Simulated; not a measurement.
# Pd₃F (slab): what the fields show

The calculation's input:

```
crystal:
  lattice:
    - [2.7875943971, 0.0, 0.0]
    - [0.0, 2.7875943971, 0.0]
    - [0.0, 0.0, 20.8873314266]
  atoms:
    - { symbol: Pd, position: [0.5, 0.5, 0.1915036401] }
    - { symbol: Pd, position: [0.0, 0.0, 0.2845584823] }
    - { symbol: Pd, position: [0.5, 0.5, 0.3776131697] }
    - { symbol: F, position: [0.5, 0.5, 0.5552327959] }
basis:
  ecutwfc: 420
kpoints:
  mp_grid: { grid: [10, 10, 1] }
hamiltonian:
  xc: pbe
scf:
  occupations: { method: gaussian, width: 0.1 }
output:
  forces: true
  eigenvalues: true
  write_density: true
  write_potential: true
  elf: true
  volumetric_format: npy
efield:
  axis: 3
  dipole_correction: true
  ramp_width: 0.04
```

Command:

```sh
dft run input.yaml --threads 1 --pin off --max-ram 3072MiB --backend cpu --events-out ev --progress --plain --runs-dir out
```

Not relaxed (largest force 0.3 eV/Å); computed without spin polarisation.

All numbers below come from an electronic-structure code, DFT PBE, scalar-relativistic, plane waves, PAW.

Core electrons are frozen (PAW), and the valence fields are smoothed inside the atomic spheres.

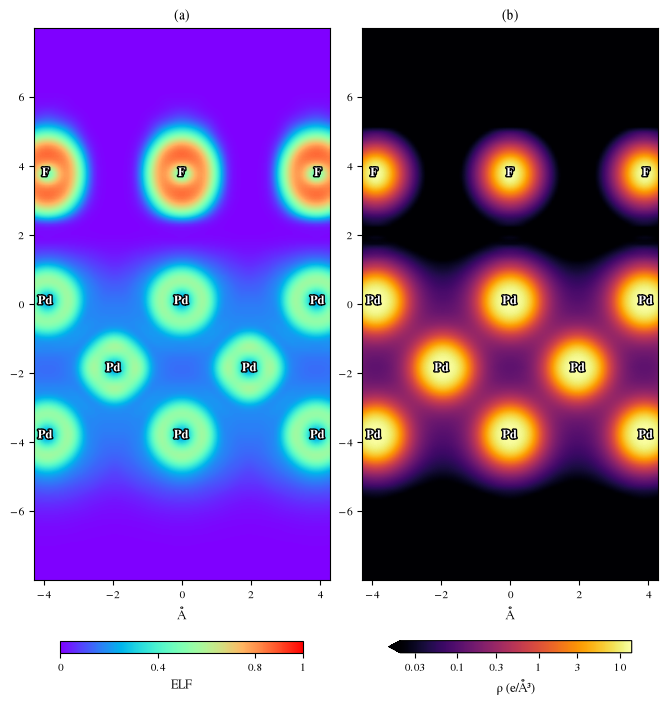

Figure 1. (a) ELF; (b) valence charge density (pseudo) on the (11̄0) plane of the calculation cell, a cut from vacuum to vacuum.

**What do the fields say about this system?**

The section cuts through Pd and F sites. Pd–Pd (2.77 Å): ρ at the midpoint is about 0.29 e/Å³; the ELF is about 0.20 at the midpoint; no shared electron pair shows on this line. The density dies away to nearly zero in the vacuum. The features right at Pd lie inside the PAW spheres, where the map follows smoothed inner orbitals and isn't to be read closely.

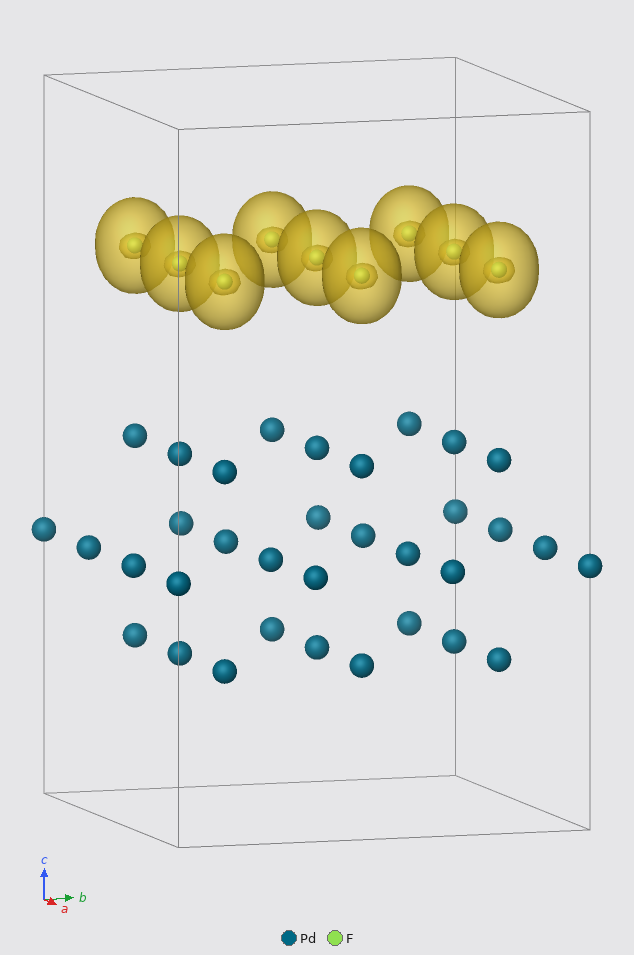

Figure 2. Isosurface of the electron localisation function at 0.7 (yellow), seen slightly off an axis. Core shells and regions of very low density are left out.

**Identify the bonds, lone pairs and shells in this picture.**

The ELF exceeds this value in one region wrapped around F (its valence shell), counted in one cell of 4 atoms. Counts are for one cell; the picture repeats the cell along the surface.


 F–F (2.79 Å): the ELF is about 0 at the midpoint: no localised pair shows between them.

**Metal or insulator at this level of theory?**

It is metallic or semimetallic at this level of theory: no gap opens.

The PBE single point behind this (4 atoms in its input) took 30 s on one thread of Arm Neoverse V1, with a peak memory of 0.38 GiB. The host was shared with other jobs. The program was a development build.
